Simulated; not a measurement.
**Formation energy and levels of the vacancy V_K (site 1) in K2MoO4 (C2/m)**

Aim: at which Fermi levels does V_K (site 1) in K2MoO4 (C2/m) change its charge? The model is a cell of 56 host atoms with 1 K taken out.

Program: an electronic-structure code. Level of theory: place-levels on PBEsol runs: charge-transition levels and formation energies with image-charge correction and potential alignment at the atomic sites. Results are calculated unless marked as measured.

### 1. Starting point

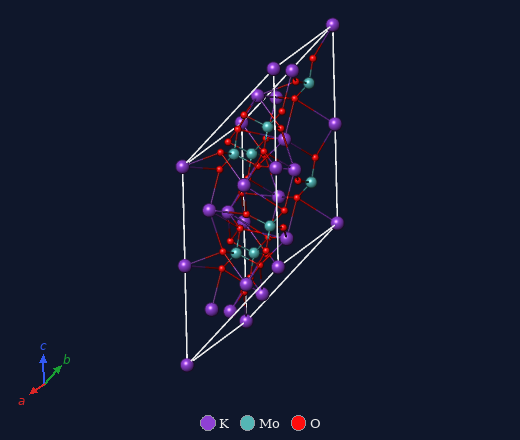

Start, viewed slightly off an axis; potassium purple, molybdenum teal, oxygen red. Bonds to atoms that aren't drawn are left out. Some periodic images of atoms are drawn too.

The cell holds 55 atoms: 15 K, 8 Mo and 32 O. Its edges and angles: a = 9.638 Å, b = 11.282 Å, c = 13.703 Å, α = 44.1°, β = 91.4°, γ = 81.4°. It derives from K2MoO4 (space group C2/m). Nearest the centre at fractional (0.296, 0.453, 0.704): O41 at 2.65 Å, O37 at 2.75 Å, O25 at 2.75 Å, O45 at 2.75 Å, O35 at 2.91 Å, O28 at 2.91 Å, O51 at 3.20 Å, O48 at 3.20 Å.

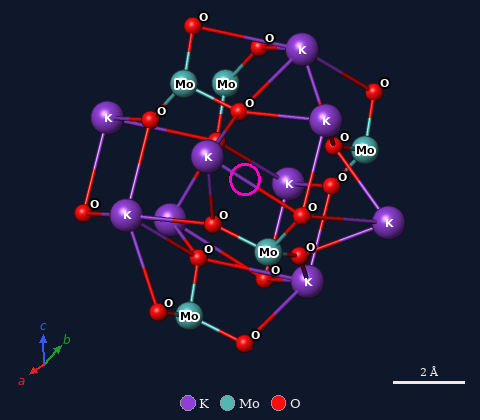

The atoms within 5 Å of the centre. A ring marks the centre wherever it is empty.

Screening for the image-charge correction: ε∞ = (2.71, 2.75, 2.72), ε0 = principal values (5.40, 6.49, 13.84), from a response run on this crystal (DFPT, PBEsol) at that run's own cell.

The cell's shortest repeat is 9.6 Å.

### 2. Charge states

A transition level is the Fermi level at which two charge states cost the same, so each charge needs its own total energy, at its own relaxed structure.

Each atom starts 0.05 Å or so off its site in a random direction: a symmetric start keeps its symmetry, and would miss off-centre moves and Jahn–Teller distortions. Forces are taken at one point at (¼, ¼, ¼). The cell holds 1 electron more than the neutral one, with a uniform background that keeps it neutral on the whole.

The sampling was tested on the host first: at the k-points planned (1x1x1 shifted 0.25 0.25 0.25) its energy lies 0.000 eV an atom from the dense-mesh value, under the bound of 0.02 eV set for this test; that bounds the host's error, not the defect's.

One of the inputs; charge, spin and start change from state to state.

Contents of qm1.relax/input.yaml:

```yaml
crystal:
  lattice:
    - [-3.24276049, 6.0559037, 6.76040207]
    - [9.04886798, 0.0, 6.73828767]
    - [12.29162847, 6.0559037, -0.0221144]
  atoms:
    - { symbol: K, position: [0.13761593, 0.62723073, 0.36238407] }
    - { symbol: K, position: [0.13761593, 0.62723073, 0.86238407] }
    - { symbol: K, position: [0.63761593, 0.12723073, 0.36238407] }
[... 1 atom line left out ...]
    - { symbol: K, position: [0.36238407, 0.87276927, 0.13761593] }
[... 1 atom line left out ...]
    - { symbol: K, position: [0.86238407, 0.37276927, 0.13761593] }
[... 3 atom lines left out ...]
    - { symbol: K, position: [0.70372179, 0.54731594, 0.29627821] }
[... 5 atom lines left out ...]
    - { symbol: Mo, position: [0.47504714, 0.29941831, 0.02495286] }
    - { symbol: Mo, position: [0.47504714, 0.29941831, 0.52495286] }
[... 1 atom line left out ...]
    - { symbol: Mo, position: [0.97504714, 0.79941831, 0.52495286] }
[... 1 atom line left out ...]
    - { symbol: Mo, position: [0.02495286, 0.20058169, 0.97504714] }
    - { symbol: Mo, position: [0.52495286, 0.70058169, 0.47504714] }
[... 2 atom lines left out ...]
    - { symbol: O, position: [0.41436176, 0.51096924, 0.84694589] }
[... 2 atom lines left out ...]
    - { symbol: O, position: [0.34694589, 0.72772311, 0.41436176] }
[... 6 atom lines left out ...]
    - { symbol: O, position: [0.58563824, 0.48903076, 0.65305411] }
[... 1 atom line left out ...]
    - { symbol: O, position: [0.15305411, 0.77227689, 0.58563824] }
[... 3 atom lines left out ...]
    - { symbol: O, position: [0.13656592, 0.22467252, 0.86343408] }
[... 3 atom lines left out ...]
    - { symbol: O, position: [0.36343408, 0.27532748, 0.63656592] }
[... 2 atom lines left out ...]
    - { symbol: O, position: [0.47534799, 0.14239928, 0.02465201] }
[... 2 atom lines left out ...]
    - { symbol: O, position: [0.97534799, 0.64239928, 0.52465201] }
[... 1 atom line left out ...]
    - { symbol: O, position: [0.02465201, 0.35760072, 0.97534799] }
    - { symbol: O, position: [0.52465201, 0.85760072, 0.47534799] }
    - { symbol: O, position: [0.52465201, 0.85760072, 0.97534799] }
  supercell: [1, 1, 1]
  defects: [{ vacancy: 13 }]
total_charge: -1
basis:
  ecutwfc: 420
  xc_grid: 2
hamiltonian:
  xc: pbesol
kpoints:
  mp_grid: { grid: [1, 1, 1], shift: [0.25, 0.25, 0.25] }
scf:
  occupations: { method: fixed }
  max_iter: 60
output:
  forces: true
  charged_corrections:
    epsilon: [2.71, 2.75, 2.72]
    static_epsilon: [[6.43, 0.0, -0.24], [0.0, 13.84, 0.0], [-0.24, 0.0, 5.46]]
relax:
  f_tol: 0.02
  max_steps: 80
  random_displacement: { amplitude: 0.05, seed: 2059 }
checkpoint:
  write: "../qm1.relax.run"
  compress: false
  write_wavefunctions: true
  write_every: 100000
```

Run with:

```sh
$ dft run input.yaml --threads 4 --pin off --max-ram 7536MiB --backend cpu --events-out ev --progress --plain --runs-dir out
```

The relaxed structure is kept and the sampling changed to a 2×2×2 shifted mesh.

The run of this state that the levels use, under PBEsol:

Contents of qm1.point/input.yaml:

```yaml
crystal:
  checkpoint: "../qm1.relax.run"
  host: checkpoint
total_charge: -1
basis:
  ecutwfc: 420
  xc_grid: 2
hamiltonian:
  xc: pbesol
kpoints:
  mp_grid: { grid: [2, 2, 2], shift: [0.5, 0.5, 0.5] }
scf:
  occupations: { method: fermi_dirac, width: 0.01 }
  max_iter: 60
output:
  forces: true
  eigenvalues: true
  charged_corrections:
    epsilon: [2.71, 2.75, 2.72]
    static_epsilon: [[6.43, 0.0, -0.24], [0.0, 13.84, 0.0], [-0.24, 0.0, 5.46]]
    defect_position: [0.296278, 0.452684, 0.703722]
  eigenstates: { localisation: true }
  populations: true
  band_densities: [{ bands: [v1, v1] }, { bands: [c1, c1] }]
  write_density: true
  write_potential: true
  volumetric_format: npy
  elf: true
checkpoint:
  read: "../qm1.relax.run"
  write: "../qm1.point.run"
  compress: false
  write_wavefunctions: false
  write_every: 100000
```

Relaxations under PBEsol at one point at (¼, ¼, ¼); times on 4 threads of Arm Neoverse V2, shared host:

| charge | moment (μB) | occupations | outcome | steps | largest displacement against the far atoms (Å) | time |
| --- | --- | --- | --- | --- | --- | --- |
| −1 | 0 | fixed | converged | 5 | 0.40 | 58 s |
| 0 | 1 | fixed | converged | 9 | 0.41 | 6.5 min |
| +1 | 0 | fixed | not converged | - | - | 38 s |
| +1 | 0 | fermi-dirac | converged | 6 | 0.37 | 1.9 min |
| +1 | 2 | fixed | converged | 8 | 0.39 | 5.5 min |

Single points under PBEsol at a 2×2×2 shifted mesh; times on 4 threads of Arm Neoverse V2, shared host:

| charge | moment (μB) | occupations | outcome | time |
| --- | --- | --- | --- | --- |
| −1 | 0 | fermi-dirac | converged | 73 s |
| 0 | 1 | fermi-dirac | converged | 3.9 min |
| +1 | 0 | fermi-dirac | converged | 97 s |
| +1 | 2 | fermi-dirac | converged | 3.8 min |

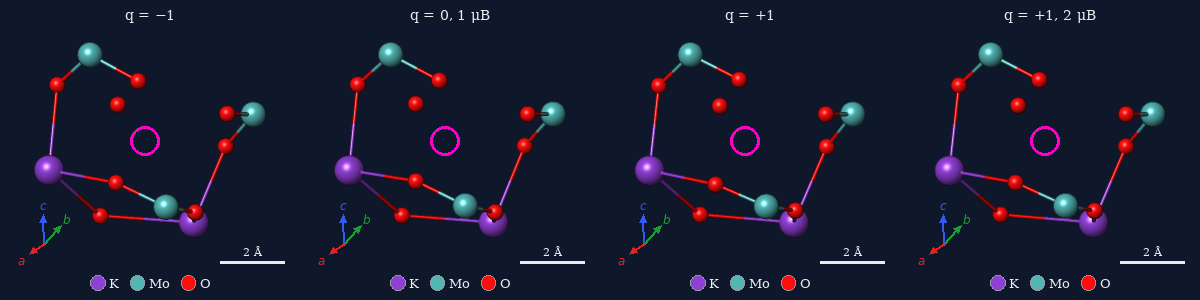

The structures near the centre after relaxation with PBEsol, by charge. A ring marks the centre wherever it is empty. Bonds to atoms that aren't drawn are left out.

Distances (Å) from the ideal centre to the nearest atoms after relaxation with PBEsol:

| charge | moment (μB) | 1. | 2. | 3. | 4. | 5. | 6. |
| --- | --- | --- | --- | --- | --- | --- | --- |
| −1 | 0 | O 2.79 | O 2.79 | O 2.80 | O 2.96 | O 3.02 | O 3.05 |
| 0 | 1 | O 2.77 | O 2.78 | O 2.82 | O 2.93 | O 2.99 | O 3.06 |
| +1 | 0 | O 2.77 | O 2.77 | O 2.83 | O 2.92 | O 3.00 | O 3.05 |
| +1 | 2 | O 2.76 | O 2.79 | O 2.81 | O 2.92 | O 3.00 | O 3.03 |

### 3. Levels against the band edges, PBEsol

A charged cell interacts with its images and the background, and its potential has another zero than the host's. place-levels removes the first by a point-charge model, screened by the static dielectric constant since the ions have relaxed around the charge, and the second by comparing potentials at atoms far from the defect.

The host is a run of the defect-free crystal in the same cutoffs, grids and k-points, so that basis and sampling errors cancel in part in the differences. Its band edges come from a run of the primitive cell that searches the zone for them. The host is run in a cell of 28 atoms on a matching mesh. Chemical potentials are energies per atom of K (bcc), run with the same functional and cutoff.

Contents of levels.point.yaml:

```yaml
host:
  run: host.point.run
  levels_from: { run: edges.point.run }
states: [qm1.point.run, q0_M1.point.run, qp1.point.run, qp1_M2.point.run]
geometry_from:
  qm1.point.run: qm1.relax.run
  q0_M1.point.run: q0_M1.relax.run
  qp1.point.run: qp1.relax_smeared.run
  qp1_M2.point.run: qp1_M2.relax.run
  host.point.run: host.relax.run
chemical_potentials:
  K:
    energy: -1516.029766
    dataset: <sha256 of the dataset>
epsilon: [2.71, 2.75, 2.72]
static_epsilon:
  - [6.43, 0.0, -0.24]
  - [0.0, 13.84, 0.0]
  - [-0.24, 0.0, 5.46]
vertical:
  - { from: qm1.point.run, to: qm1.point_neutral.run }
  - { from: qp1.point.run, to: qp1.point_neutral.run }
  - { from: qp1_M2.point.run, to: qp1_M2.point_neutral.run }
```

Run with:

```sh
$ dft place-levels levels.point.yaml -- --threads 4 --pin off --max-ram 7536MiB
```

Numbers of over 12 decimals in the logs are rounded to 6 here.

Output:

```text
[... repeated set-up lines and file paths are left out, and long positions are rounded to six places ...]
(+1/0) 0.000 eV above the valence edge (-0.191 eV without the band-filling correction), 4.328 eV under the conduction edge
(0/-1) 0.121 eV above the valence edge, 4.207 eV under the conduction edge
formation energy of charge +1: +5.148 eV with the Fermi level at the valence edge
formation energy of charge 0: +5.148 eV with the Fermi level at the valence edge
formation energy of charge -1: +5.269 eV with the Fermi level at the valence edge
vertical -1 to 0: no energy, since no alignment is typed
  the change from vertical[0].from (qm1.point.run) to vertical[0].to (qm1.point_neutral.run): by its potential at epsilon [2.71, 2.75, 2.72] it stands at 0.785 0.772 0.294, with an rms radius of about 6.6 Å (4.2 2.8 4.2 Å across the planes of the cell's [...]
vertical +1 to 0: no energy, since no alignment is typed
  the change from vertical[1].from (qp1.point.run) to vertical[1].to (qp1.point_neutral.run): by its potential at epsilon [2.71, 2.75, 2.72] it stands at 0.839 0.102 0.194, with an rms radius of about 6.9 Å (4.3 3.4 4.3 Å across the planes of the cell's [...]
vertical +1 to 0: no energy, since no alignment is typed
  the change from vertical[2].from (qp1_M2.point.run) to vertical[2].to (qp1_M2.point_neutral.run): by its potential at epsilon [2.71, 2.75, 2.72] it stands at 0.084 0.833 0.034, with an rms radius of about 6.8 Å (4.4 3.2 4.1 Å across the planes of the cell's [...]
  edges by pbesol of host.levels_from (edges.point.run), its mesh sampled to repeats of 29.99 Å (the valence edge +0.050 eV and the conduction edge -0.052 eV from those of the host's own run), gap 4.328 eV; the host is sampled to repeats of 19.28 Å
  the defect's cells are sampled to repeats of 19.28 Å, like sampling
  charge +1: -79903.4030 eV with its correction of -0.277 eV, at epsilon [[6.43, 0, -0.24], [0, 13.84, 0], [-0.24, 0, 5.46]], aligned at sites: -0.5271 eV, mean over 27 atomic sites at or beyond 4.82 Å from the defect at [0.2963, 0.4527, 0.7037], with [...]
  states[3] (qp1_M2.point.run): levels filled in part (TS 0.010 eV): its energy is of no whole electron's
  charge 0: +0.000 eV for its dipole among its images, +0.000 omitted
  states[1] (q0_M1.point.run): levels filled in part (TS 0.008 eV): its energy is of no whole electron's
  charge -1: -79896.3652 eV with its correction of +0.477 eV, at epsilon [[6.43, 0, -0.24], [0, 13.84, 0], [-0.24, 0, 5.46]], aligned at sites: -0.2268 eV, mean over 27 atomic sites at or beyond 4.82 Å from the defect at [0.2963, 0.4527, 0.7037], with [...]
  charge +1: states[2] (qp1.point.run) stands 0.036 eV higher, with a moment of 0.00 μB against 2.00
  states[2] (qp1.point.run): levels filled in part (TS 0.019 eV): its energy is of no whole electron's
  of states[3] (qp1_M2.point.run): it parts from the run at its places by a charge that spreads by about 4.4 Å along one vector (1.6 Å or more is wide), by its potential at epsilon [2.71, 2.75, 2.72], taken for that of held ions (one typed too small widens [...]
  of states[1] (q0_M1.point.run): its displacements don't fall off away from the defect: farther atoms stand 0.075 Å off the host's places. [...]
  of states[0] (qm1.point.run): it parts from the run at its places by a charge that spreads by about 4.2 Å along one vector (1.6 Å or more is wide), by its potential at epsilon [2.71, 2.75, 2.72], taken for that of held ions (one typed too small widens it), [...]
  of states[2] (qp1.point.run): it parts from the run at its places by a charge that spreads by about 4.3 Å along one vector (1.6 Å or more is wide), by its potential at epsilon [2.71, 2.75, 2.72], taken for that of held ions (one typed too small widens it), [...]
  of vertical[0].from (qm1.point.run): its displacements don't fall off away from the defect: farther atoms stand 0.045 Å off the host's places. [...]
  vertical[0].to (qm1.point_neutral.run): levels filled in part (TS 0.009 eV): its energy is of no whole electron's
  of vertical[0].to (qm1.point_neutral.run): its displacements don't fall off away from the defect: farther atoms stand 0.045 Å off the host's places. [...]
  vertical[1].from (qp1.point.run): levels filled in part (TS 0.019 eV): its energy is of no whole electron's
  of vertical[1].from (qp1.point.run): its displacements don't fall off away from the defect: farther atoms stand 0.065 Å off the host's places. [...]
  vertical[1].to (qp1.point_neutral.run): levels filled in part (TS 0.008 eV): its energy is of no whole electron's
  of vertical[1].to (qp1.point_neutral.run): its displacements don't fall off away from the defect: farther atoms stand 0.065 Å off the host's places. [...]
  vertical[2].from (qp1_M2.point.run): levels filled in part (TS 0.010 eV): its energy is of no whole electron's
  of vertical[2].from (qp1_M2.point.run): its displacements don't fall off away from the defect: farther atoms stand 0.038 Å off the host's places. [...]
  vertical[2].to (qp1_M2.point_neutral.run): levels filled in part (TS 0.008 eV): its energy is of no whole electron's
  of vertical[2].to (qp1_M2.point_neutral.run): its displacements don't fall off away from the defect: farther atoms stand 0.038 Å off the host's places. [...]
```

It took 0.33 s on 4 threads of Arm Neoverse V2, shared host.

Levels between the charges placed, in eV above the valence top:

|  | gap (eV) | (+1/0) | (0/−1) |
| --- | --- | --- | --- |
| PBEsol | 4.33 | 0.00 | 0.12 |

Corrections by state:

| charge | moment (μB) | image terms and alignment (eV) | band filling (eV) | ε used | over the lowest of its charge, as the program ranks them, band filling apart (eV) |
| --- | --- | --- | --- | --- | --- |
| +1 | 2.0 | -0.277 | -0.191 | principal values (5.40, 6.49, 13.84) | 0.000 |
| 0 | 1.0 | 0.000 | - | - | 0.000 |
| −1 | 0.0 | 0.477 | - | principal values (5.40, 6.49, 13.84) | 0.000 |
| +1 | 0.0 | -0.287 | - | principal values (5.40, 6.49, 13.84) | 0.036 |

The charged structures listed were also run neutral, and place-levels reads from each pair, by the potential or the spins, how wide the charge is by which they differ; that can be the carrier of either run.

| charge | rms radius (Å) | spread where it is widest against the cell (Å) | wide from (Å) | reading |
| --- | --- | --- | --- | --- |
| +1 | 6.8 | 4.37 | 1.62 | wide |
| −1 | 6.6 | 4.22 | 1.62 | wide |

The neutral runs of these pairs need not share the spin of the lowest neutral state, and very wide values only mean spread over the cell.

From the program's caveats on the states, each cut to its opening words:

- charge +1 (2 μB): it parts from the run at its places by a charge that spreads by about 4.4 Å along one vector (1.6 Å or more is wide), by its potential at epsilon [2.71, 2.75, [...]
- charge +1 (2 μB): a band-filling correction moves a carrier to the host's band edge, which changes its energy by -0.191 eV
- charge +1 (2 μB): its displacements don't fall off away from the defect: farther atoms stand 0.038 Å off the host's places
- charge 0 (1 μB): its displacements don't fall off away from the defect: farther atoms stand 0.075 Å off the host's places
- charge −1: it parts from the run at its places by a charge that spreads by about 4.2 Å along one vector (1.6 Å or more is wide), by its potential at epsilon [2.71, 2.75, [...]
- charge −1: its displacements don't fall off away from the defect: farther atoms stand 0.045 Å off the host's places
- charge +1: it parts from the run at its places by a charge that spreads by about 4.3 Å along one vector (1.6 Å or more is wide), by its potential at epsilon [2.71, 2.75, [...]
- charge +1: its alignment with the host at atomic sites is doubtful: the mean over the far sites moves by +0.0656 eV from their farther parts to their nearer, more than [...]
- charge +1: its displacements don't fall off away from the defect: farther atoms stand 0.065 Å off the host's places

Chemical potentials of the elements' reference phases, run alike. Formation energies (elemental references), with the Fermi level at the valence top and at the conduction bottom (gap 4.33 eV):

| charge | at valence top (eV) | at conduction bottom (eV) | correction included (eV) |
| --- | --- | --- | --- |
| +1 | 5.15 | 9.48 | -0.47 |
| 0 | 5.15 | 5.15 | 0.00 |
| −1 | 5.27 | 0.94 | 0.48 |

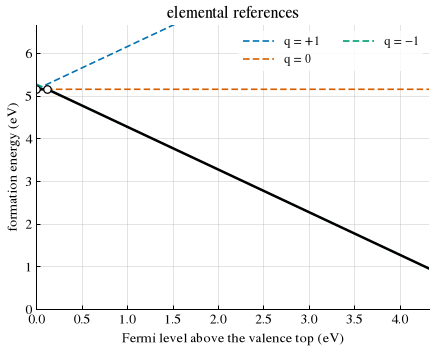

Formation energy against Fermi level; the thick line follows the lowest charge state and circles mark the transition levels.

The charge transition levels (eV, zero at the valence-band top of the host):

|  | conduction bottom | valence top |
| --- | --- | --- |
| V_K1 | 4.33 | 0.00 |

|  | level | energy (eV) |
| --- | --- | --- |
| V_K1 | (+1/0) | 0.00 |
| V_K1 | (0/−1) | 0.12 |

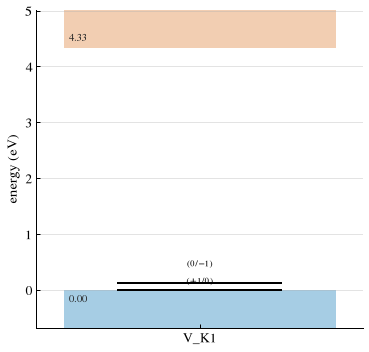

Charge transition levels. Shaded: valence and conduction bands.

### 4. Summary of results

- gap of the host: 4.33 eV (PBEsol)
- level (plus 1/0): 0.00 eV above the valence top (-0.19 eV above the valence top without the band-filling term)
- level (0/minus 1): 0.12 eV above the valence top
- lowest of the charges placed, just above the valence top (0.02 eV): 0
- lowest of the charges placed, just below the conduction bottom (0.02 eV): −1
- lowest formation energy at mid-gap of the charges run, elemental references: 3.11 eV

What this shows: Of the charges placed (−1, 0 and +1), the lowest changes at 0.12 eV (0/−1) above the valence top, in a gap of 4.33 eV. (0/−1) lies nearer to a band edge than the share of the finite-size correction in it (0.48 eV), and that correction holds for a localised charge alone. (0/−1) lies 0.12 eV from a band edge, less than the doubt on such levels. Charges below −1 were not placed, so these runs say nothing of levels that involve them. States placed: +1 at 2 μB and 0 μB; 0 at 1 μB; −1 at 0 μB. Other spin states or structures, where not listed, weren't placed. The program finds carriers beyond a band edge of the host and adds a band-filling term at charge +1 (-0.19 eV); steps to such a charge show no bound level, and a defect level inside a band would be read the same way. The program doubts the alignment of potentials for at least one state, a sign that the cell is small. Limits: PBEsol makes the gap too small and tends to spread out bound carriers; where a gas molecule sets a chemical potential or the host's formation energy, its binding is uncorrected; force components of up to 0.21 eV/Å remain in a run at the final settings.

[Logs are printed without paths, hosts, clocks, repeated set-up lines and the standing remarks that a program may print on its own settings, such as how far it seeks lower states.]

[Hosts, paths, dates, database ids (printed as entryN), source tags and the programs' standing remarks are cut or masked in the printed files.]

[Where a table of states has a column of steps, it counts the stored structures, which are thinned; the runs took as many ionic steps or more.]

[A defect's name tells the site on which it was built; relaxed atoms can leave that site.]

[For some hosts the program warned that the k-mesh of the response run may be too coarse for force constants and the static dielectric constant; such warnings are not shown here.]
